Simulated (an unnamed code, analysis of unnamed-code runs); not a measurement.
# SrAl2S4 (Cccm): the host for defect calculations, part 2 of 3

Aim: the runs on the perfect crystal SrAl2S4 (Cccm) that a defect calculation needs first.

unnamed code; plane-wave PAW DFT, LDA; relaxation of the host's cell and atoms (the session's first sound run).

So far: The starting structure; Host cell relaxation; Primitive cell on a dense mesh.

### 4. Self-consistent run

This step: plane-wave PAW DFT, LDA; single point of the defect-free supercell, a test of its k-points (unnamed code).

System of this step: SrAl2S4 (Cccm). The cell holds 56 atoms: 8 Sr, 16 Al and 32 S. Cell: a = 14.481 Å, b = 11.830 Å, c = 11.780 Å, α = 75.7°, β = 52.3°, γ = 52.0°.

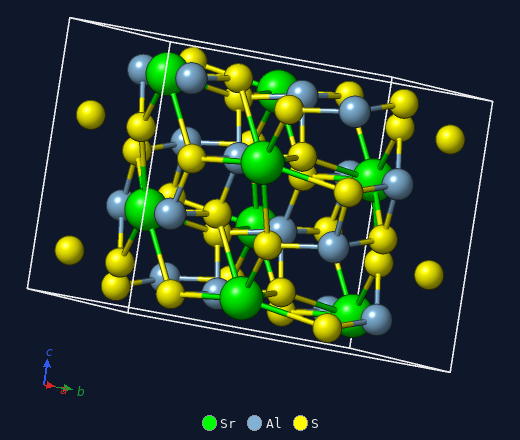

The cell of this step (strontium green, aluminium light blue, sulfur yellow). Bonds to atoms that aren't drawn are left out.

Contents of pristine.sampling/input.yaml:

```yaml
crystal:
  lattice:
    - [0.0, 10.2110207552, 10.2684208001]
    - [5.8736582894, 0.0, 10.2684208001]
    - [5.8736582894, 10.2110207552, 0.0]
  atoms:
    - { symbol: Sr, position: [0.375, 0.875, 0.125] }
    - { symbol: Sr, position: [0.375, 0.875, 0.625] }
    - { symbol: Sr, position: [0.875, 0.375, 0.125] }
    - { symbol: Sr, position: [0.875, 0.375, 0.625] }
    - { symbol: Sr, position: [0.125, 0.625, 0.375] }
    - { symbol: Sr, position: [0.125, 0.625, 0.875] }
    - { symbol: Sr, position: [0.625, 0.125, 0.375] }
    - { symbol: Sr, position: [0.625, 0.125, 0.875] }
    - { symbol: Al, position: [0.1183264546, 0.8816735454, 0.1196462806] }
    - { symbol: Al, position: [0.1183264546, 0.8816735454, 0.6196462806] }
    - { symbol: Al, position: [0.6183264546, 0.3816735454, 0.1196462806] }
    - { symbol: Al, position: [0.6183264546, 0.3816735454, 0.6196462806] }
    - { symbol: Al, position: [0.3816735454, 0.6183264546, 0.3803537194] }
    - { symbol: Al, position: [0.3816735454, 0.6183264546, 0.8803537194] }
    - { symbol: Al, position: [0.8816735454, 0.1183264546, 0.3803537194] }
    - { symbol: Al, position: [0.8816735454, 0.1183264546, 0.8803537194] }
    - { symbol: Al, position: [0.3696462806, 0.1303537194, 0.3683264546] }
    - { symbol: Al, position: [0.3696462806, 0.1303537194, 0.8683264546] }
    - { symbol: Al, position: [0.8696462806, 0.6303537194, 0.3683264546] }
    - { symbol: Al, position: [0.8696462806, 0.6303537194, 0.8683264546] }
    - { symbol: Al, position: [0.1303537194, 0.3696462806, 0.1316735454] }
    - { symbol: Al, position: [0.1303537194, 0.3696462806, 0.6316735454] }
    - { symbol: Al, position: [0.6303537194, 0.8696462806, 0.1316735454] }
    - { symbol: Al, position: [0.6303537194, 0.8696462806, 0.6316735454] }
    - { symbol: S, position: [0.3243629344, 0.6756370656, 0.0918322127] }
    - { symbol: S, position: [0.3243629344, 0.6756370656, 0.5918322127] }
    - { symbol: S, position: [0.8243629344, 0.1756370656, 0.0918322127] }
    - { symbol: S, position: [0.8243629344, 0.1756370656, 0.5918322127] }
    - { symbol: S, position: [0.1756370656, 0.8243629344, 0.4081677873] }
    - { symbol: S, position: [0.1756370656, 0.8243629344, 0.9081677873] }
    - { symbol: S, position: [0.6756370656, 0.3243629344, 0.4081677873] }
    - { symbol: S, position: [0.6756370656, 0.3243629344, 0.9081677873] }
    - { symbol: S, position: [0.3418322127, 0.1581677873, 0.0743629344] }
    - { symbol: S, position: [0.3418322127, 0.1581677873, 0.5743629344] }
    - { symbol: S, position: [0.8418322127, 0.6581677873, 0.0743629344] }
    - { symbol: S, position: [0.8418322127, 0.6581677873, 0.5743629344] }
    - { symbol: S, position: [0.1581677873, 0.3418322127, 0.4256370656] }
    - { symbol: S, position: [0.1581677873, 0.3418322127, 0.9256370656] }
    - { symbol: S, position: [0.6581677873, 0.8418322127, 0.4256370656] }
    - { symbol: S, position: [0.6581677873, 0.8418322127, 0.9256370656] }
    - { symbol: S, position: [0.4166981011, 0.9166981011, 0.3333018989] }
    - { symbol: S, position: [0.4166981011, 0.9166981011, 0.8333018989] }
    - { symbol: S, position: [0.9166981011, 0.4166981011, 0.3333018989] }
    - { symbol: S, position: [0.9166981011, 0.4166981011, 0.8333018989] }
    - { symbol: S, position: [0.0833018989, 0.0833018989, 0.1666981011] }
    - { symbol: S, position: [0.0833018989, 0.0833018989, 0.6666981011] }
    - { symbol: S, position: [0.5833018989, 0.5833018989, 0.1666981011] }
    - { symbol: S, position: [0.5833018989, 0.5833018989, 0.6666981011] }
    - { symbol: S, position: [0.0833018989, 0.5833018989, 0.1666981011] }
    - { symbol: S, position: [0.0833018989, 0.5833018989, 0.6666981011] }
    - { symbol: S, position: [0.5833018989, 0.0833018989, 0.1666981011] }
    - { symbol: S, position: [0.5833018989, 0.0833018989, 0.6666981011] }
    - { symbol: S, position: [0.4166981011, 0.4166981011, 0.3333018989] }
    - { symbol: S, position: [0.4166981011, 0.4166981011, 0.8333018989] }
    - { symbol: S, position: [0.9166981011, 0.9166981011, 0.3333018989] }
    - { symbol: S, position: [0.9166981011, 0.9166981011, 0.8333018989] }
basis:
  ecutwfc: 420
  xc_grid: 2
hamiltonian:
  xc: lda
kpoints:
  mp_grid: { grid: [1, 1, 1] }
scf:
  occupations: { method: fermi_dirac, width: 0.01 }
  max_iter: 80
```

Launch:

```sh
$ dft run input.yaml --threads 4 --pin off --max-ram 7536MiB --backend cpu --events-out ev --progress --plain --runs-dir out
```

Numbers of over 12 decimals in the logs are rounded to 6 here.

The program printed:

```text
[...]
Crystal: 56 atoms, lattice volume = 1231.719 Å³
Basis set: ecut = 420 eV, 24079 PW (Γ), exchange–correlation on 200×160×160 points (8 copies of the dense FFT grid, shifted against one another)
Bands: 216, of which v1, the nominal top of the filled ones, is band 160 counted from 1 (159 counted from 0)
Symmetry: 32 space group operations
[...]
k-points: 1
[...]
SCF iter   1: F=—  HF=-63669.548310 eV  |F-HF|=—  |Δ(HF+E_count)|=         —  Δρ=5.16e-3  dr2=3.21e-1  ethr=1.77e-3  ⟨swp⟩=10.0  Hψ=1244  notcnv=0  defer=15
[...]
SCF iter   7: F=-63669.447829 eV  HF=-63669.447829 eV  |F-HF|=2.03e-8  |Δ(HF+E_count)|=   6.17e-7  Δρ=1.43e-6  dr2=4.39e-8  ethr=3.13e-10  ⟨swp⟩=3.0  Hψ=469  notcnv=0
SCF 1 converged in 7 iterations: F = -63669.447829 eV  dr2 = 4.39e-8
[...]
SCF converged after 7 iterations
Free energy (F): -63669.447829 eV
[...]
Internal energy: -63669.447829 eV  (E = F + TS)
E sigma→0 (E₀):  -63669.447829 eV
Fermi energy:    6.469984 eV
[...]
```

Elapsed: 2.8 s, on 4 threads of Intel Xeon 6975P-C (Granite Rapids), shared host; peak memory 1.1 GiB.

This step gave:

| Quantity | Value |
| --- | --- |
| energy over dense mesh | 0.005159 eV/atom |

### 5. Defect free supercell relaxed from its symmetric sites

This cell, the one that will hold the defects, is built from the relaxed host. Its coarser k-points can move the atoms a little, so it is relaxed from the symmetric sites, as the reference for the test of stability.

This step: plane-wave PAW DFT, LDA; relaxation of the defect-free supercell from its symmetric sites (unnamed code).

pristine.symmetric/input.yaml, as its differences from pristine.sampling/input.yaml of step 4:

```diff
@@ -72 +72,12 @@
   max_iter: 80
+output:
+  forces: true
+relax:
+  f_tol: 0.01
+  max_steps: 60
+  escape_saddle: false
+checkpoint:
+  write: "../pristine.symmetric.run"
+  compress: false
+  write_wavefunctions: false
+  write_every: 100000
```

The program printed:

```text
[...]
Crystal: 56 atoms, lattice volume = 1231.719 Å³
Basis set: ecut = 420 eV, 24079 PW (Γ), exchange–correlation on 200×160×160 points (8 copies of the dense FFT grid, shifted against one another)
Bands: 216, of which v1, the nominal top of the filled ones, is band 160 counted from 1 (159 counted from 0)
Symmetry: 32 space group operations
[...]
k-points: 1
[...]
SCF iter   1: F=—  HF=-63669.548311 eV  |F-HF|=—  |Δ(HF+E_count)|=         —  Δρ=5.16e-3  dr2=3.21e-1  ethr=1.77e-3  ⟨swp⟩=10.0  Hψ=1244  notcnv=0  defer=15
[...]
SCF iter   6: F=-63669.447829 eV  HF=-63669.447829 eV  |F-HF|=3.85e-7  |Δ(HF+E_count)|=   6.60e-6  Δρ=6.43e-6  dr2=1.07e-6  ethr=7.81e-10  ⟨swp⟩=5.0  Hψ=693  notcnv=0
SCF 1 converged in 6 iterations: F = -63669.447829 eV  dr2 = 1.07e-6
[...]
relax step   1: F+E_penalty+E_count = -63669.44782915 eV  Δ(F+E_penalty+E_count) = +0.000e0 eV  max|allowed force component| = 1.418e-2 eV/Å  Δτ_max = 0.0000 Å  (6 SCF iters, dr2 threshold 2.50e-6 eV, accepted)
[...]
SCF iter   4: F=-63669.448096 eV  HF=-63669.448096 eV  |F-HF|=6.37e-9  |Δ(HF+E_count)|=   4.24e-9  Δρ=1.12e-6  dr2=3.12e-8  ethr=3.13e-11  ⟨swp⟩=4.0  Hψ=692  notcnv=0
SCF 2 converged in 4 iterations: F = -63669.448096 eV  dr2 = 3.12e-8
relax step   2: F+E_penalty+E_count = -63669.44809562 eV  Δ(F+E_penalty+E_count) = -2.665e-4 eV  max|allowed force component| = 9.390e-3 eV/Å  Δτ_max = 0.0015 Å  (4 SCF iters, accepted)
SCF converged after 4 iterations
Free energy (F): -63669.448096 eV
[...]
Internal energy: -63669.448096 eV  (E = F + TS)
E sigma→0 (E₀):  -63669.448096 eV
Fermi energy:    6.468817 eV
[...]
--- Forces (eV/Å), atoms counted from 1 ---
  atom   1  Sr    -0.00000000     0.00000000    -0.00000000
  atom   2  Sr    -0.00000000     0.00000000    -0.00000000
  atom   3  Sr     0.00000000     0.00000000    -0.00000000
  atom   4  Sr    -0.00000000     0.00000000    -0.00000000
  atom   5  Sr    -0.00000000    -0.00000000     0.00000000
  atom   6  Sr    -0.00000000    -0.00000000     0.00000000
  atom   7  Sr    -0.00000000    -0.00000000     0.00000000
  atom   8  Sr    -0.00000000    -0.00000000     0.00000000
  atom   9  Al     0.00112684     0.00938958     0.00000000
  atom  10  Al     0.00112684     0.00938958     0.00000000
  atom  11  Al     0.00112684     0.00938958     0.00000000
  atom  12  Al     0.00112684     0.00938958     0.00000000
  atom  13  Al    -0.00112684    -0.00938958    -0.00000000
  atom  14  Al    -0.00112684    -0.00938958    -0.00000000
  atom  15  Al    -0.00112684    -0.00938958    -0.00000000
  atom  16  Al    -0.00112684    -0.00938958    -0.00000000
  atom  17  Al    -0.00112684     0.00938958     0.00000000
  atom  18  Al    -0.00112684     0.00938958     0.00000000
  atom  19  Al    -0.00112684     0.00938958     0.00000000
  atom  20  Al    -0.00112684     0.00938958     0.00000000
  atom  21  Al     0.00112684    -0.00938958    -0.00000000
  atom  22  Al     0.00112684    -0.00938958    -0.00000000
  atom  23  Al     0.00112684    -0.00938958    -0.00000000
  atom  24  Al     0.00112684    -0.00938958    -0.00000000
  atom  25  S      0.00355541    -0.00504709    -0.00000000
  atom  26  S      0.00355541    -0.00504709    -0.00000000
  atom  27  S      0.00355541    -0.00504709    -0.00000000
  atom  28  S      0.00355541    -0.00504709    -0.00000000
  atom  29  S     -0.00355541     0.00504709     0.00000000
  atom  30  S     -0.00355541     0.00504709     0.00000000
  atom  31  S     -0.00355541     0.00504709     0.00000000
  atom  32  S     -0.00355541     0.00504709     0.00000000
  atom  33  S     -0.00355541    -0.00504709    -0.00000000
  atom  34  S     -0.00355541    -0.00504709    -0.00000000
  atom  35  S     -0.00355541    -0.00504709    -0.00000000
  atom  36  S     -0.00355541    -0.00504709    -0.00000000
  atom  37  S      0.00355541     0.00504709     0.00000000
  atom  38  S      0.00355541     0.00504709     0.00000000
  atom  39  S      0.00355541     0.00504709     0.00000000
  atom  40  S      0.00355541     0.00504709     0.00000000
[...]
atom  45  S      0.00000000     0.00000000     0.00126818
  atom  46  S     -0.00000000     0.00000000     0.00126818
  atom  47  S     -0.00000000     0.00000000     0.00126818
  atom  48  S     -0.00000000     0.00000000     0.00126818
  atom  49  S      0.00000000     0.00000000     0.00126818
  atom  50  S      0.00000000     0.00000000     0.00126818
  atom  51  S      0.00000000     0.00000000     0.00126818
  atom  52  S      0.00000000     0.00000000     0.00126818
  atom  53  S      0.00000000    -0.00000000    -0.00126818
  atom  54  S      0.00000000    -0.00000000    -0.00126818
  atom  55  S     -0.00000000    -0.00000000    -0.00126818
  atom  56  S     -0.00000000    -0.00000000    -0.00126818
  max |Σ_I F_I| component: 3.47e-18 eV/Å
--- Relaxed structure (2 steps of the walk, 2 accepted, 0 SCFs on fresh bases) ---
  F+E_penalty+E_count = -63669.44809562 eV   max|allowed force component| = 9.390e-3 eV/Å
  atoms:
    - { symbol: Sr, position: [0.375000, 0.875000, 0.125000] }
    - { symbol: Sr, position: [0.375000, 0.875, 0.625000] }
    - { symbol: Sr, position: [0.875000, 0.375000, 0.125000] }
    - { symbol: Sr, position: [0.875000, 0.375000, 0.625000] }
    - { symbol: Sr, position: [0.125000, 0.625, 0.375000] }
    - { symbol: Sr, position: [0.125, 0.625000, 0.875] }
    - { symbol: Sr, position: [0.625, 0.125000, 0.375000] }
    - { symbol: Sr, position: [0.625, 0.125000, 0.875] }
    - { symbol: Al, position: [0.118458, 0.881542, 0.119638] }
    - { symbol: Al, position: [0.118458, 0.881542, 0.619638] }
    - { symbol: Al, position: [0.618458, 0.381542, 0.119638] }
    - { symbol: Al, position: [0.618458, 0.381542, 0.619638] }
    - { symbol: Al, position: [0.381542, 0.618458, 0.380362] }
    - { symbol: Al, position: [0.381542, 0.618458, 0.880362] }
    - { symbol: Al, position: [0.881542, 0.118458, 0.380362] }
    - { symbol: Al, position: [0.881542, 0.118458, 0.880362] }
    - { symbol: Al, position: [0.369638, 0.130362, 0.368458] }
    - { symbol: Al, position: [0.369638, 0.130362, 0.868458] }
    - { symbol: Al, position: [0.869638, 0.630362, 0.368458] }
    - { symbol: Al, position: [0.869638, 0.630362, 0.868458] }
    - { symbol: Al, position: [0.130362, 0.369638, 0.131542] }
    - { symbol: Al, position: [0.130362, 0.369638, 0.631542] }
    - { symbol: Al, position: [0.630362, 0.869638, 0.131542] }
    - { symbol: Al, position: [0.630362, 0.869638, 0.631542] }
    - { symbol: S, position: [0.324461, 0.675539, 0.091780] }
    - { symbol: S, position: [0.324461, 0.675539, 0.591780] }
    - { symbol: S, position: [0.824461, 0.175539, 0.091780] }
    - { symbol: S, position: [0.824461, 0.175539, 0.591780] }
    - { symbol: S, position: [0.175539, 0.824461, 0.408220] }
    - { symbol: S, position: [0.175539, 0.824461, 0.908220] }
    - { symbol: S, position: [0.675539, 0.324461, 0.408220] }
    - { symbol: S, position: [0.675539, 0.324461, 0.908220] }
    - { symbol: S, position: [0.341780, 0.158220, 0.074461] }
    - { symbol: S, position: [0.341780, 0.158220, 0.574461] }
    - { symbol: S, position: [0.841780, 0.658220, 0.074461] }
    - { symbol: S, position: [0.841780, 0.658220, 0.574461] }
    - { symbol: S, position: [0.158220, 0.341780, 0.425539] }
    - { symbol: S, position: [0.158220, 0.341780, 0.925539] }
    - { symbol: S, position: [0.658220, 0.841780, 0.425539] }
    - { symbol: S, position: [0.658220, 0.841780, 0.925539] }
    - { symbol: S, position: [0.416750, 0.916750, 0.333250] }
    - { symbol: S, position: [0.416750, 0.916750, 0.833250] }
    - { symbol: S, position: [0.916750, 0.416750, 0.333250] }
    - { symbol: S, position: [0.916750, 0.416750, 0.833250] }
    - { symbol: S, position: [0.083250, 0.083250, 0.166750] }
    - { symbol: S, position: [0.083250, 0.083250, 0.666750] }
    - { symbol: S, position: [0.583250, 0.583250, 0.166750] }
    - { symbol: S, position: [0.583250, 0.583250, 0.666750] }
    - { symbol: S, position: [0.083250, 0.583250, 0.166750] }
    - { symbol: S, position: [0.083250, 0.583250, 0.666750] }
    - { symbol: S, position: [0.583250, 0.083250, 0.166750] }
    - { symbol: S, position: [0.583250, 0.083250, 0.666750] }
    - { symbol: S, position: [0.416750, 0.416750, 0.333250] }
    - { symbol: S, position: [0.416750, 0.416750, 0.833250] }
    - { symbol: S, position: [0.916750, 0.916750, 0.333250] }
    - { symbol: S, position: [0.916750, 0.916750, 0.833250] }
```

Elapsed: 5 s, on 4 threads; peak memory 1.1 GiB.

No atom moved by 0.005 Å in the relaxation.

[end of part 2 of 3]

[Logs are printed without paths, hosts, clocks, repeated set-up lines and the standing remarks that a program may print on its own settings, such as how far it seeks lower states.]

[Hosts, paths, dates, database ids (printed as entryN), source tags and the programs' standing remarks are cut or masked in the printed files.]

[Runs of the host that timed out are not shown.]

[For some hosts the program warned that the k-mesh of the response run may be too coarse for force constants and the static dielectric constant; such warnings are not always shown.]
